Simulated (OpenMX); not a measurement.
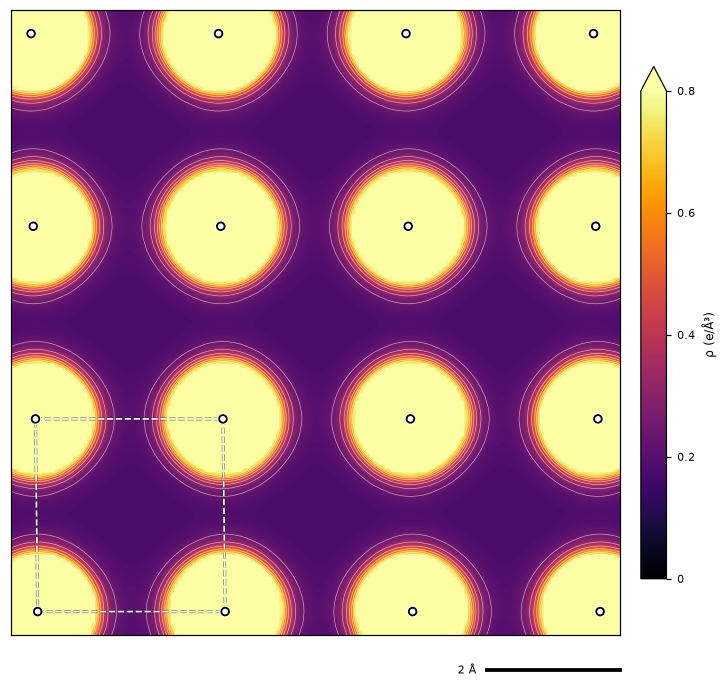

Figure. Ti. Valence electron density on the (010) plane of the conventional cell. Circles mark the nuclei in the plane (Ti).

Space group P-1; changed on purpose from its base cell (cell strained at random at fixed volume).

Level of theory: OpenMX, Kohn-Sham DFT of a periodic cell, LDA-PW92, spin-orbit coupling, OpenMX 2013 LDA set.

```xyz
1
Lattice="-0.0364 -1.9747 1.9980 -2.0307 1.9693 0.0309 -0.0296 -2.0297 -2.0530" Properties=species:S:1:pos:R:3 pbc="T T T"
Ti    0.0000    0.0000    0.0000
```

Q: What do the fields say about this system?

A:
- The section cuts through Ti sites.
- Ti–Ti (2.81 Å): ρ is about 0.21 e/Å³ halfway.
- Ti–Ti (2.89 Å): ρ at the midpoint is about 0.19 e/Å³.
- Between the atoms the lowest density in this plane is 0.18 e/Å³.

Time and hardware: the OpenMX run behind this needed 77 s on one thread of Arm Neoverse V2. Launch command: `openmx Ti.dat -nt 1 > Ti.std`. The host was shared with other jobs.
